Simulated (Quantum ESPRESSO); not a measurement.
# The crystal structure of Ti₂FeS₄

Ti₂FeS₄ in the monoclinic space group C2/m, a = 12.864 Å, b = 3.360 Å, c = 5.907 Å and β = 116.8°. This is the relaxed structure, by PBE in Quantum ESPRESSO.

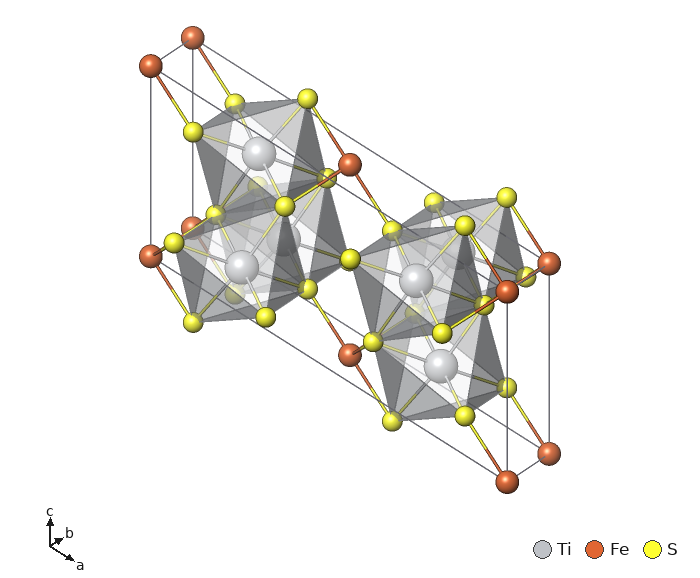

The Ti atoms sit inside the shaded polyhedra. Thin lines mark the conventional cell. Atoms beyond the cell are drawn where they complete the neighbours of those inside.

Around each Ti lie six S, at the corners of an octahedron, 2.41–2.48 Å away. Each Fe has six S neighbours, 2.35–2.42 Å away, at the corners of an octahedron. The TiS₆ octahedra share edges with one another. The FeS₆ octahedra share edges with one another. The bonds link all atoms into one three-dimensional net.

With 2 formula units in a cell of 227.8 Å³ the density is 4.08 g/cm³.

Measured cost: 20 min on 8 MPI ranks of Arm Neoverse V1, shared host (Quantum ESPRESSO's pw.x, cell relaxation, PBE, spin-polarised, Ti2FeS4, 7 atoms, k-mesh 8×8×4, cutoff 612.3 eV).

[This study's Quantum ESPRESSO runs used version 7.5.]
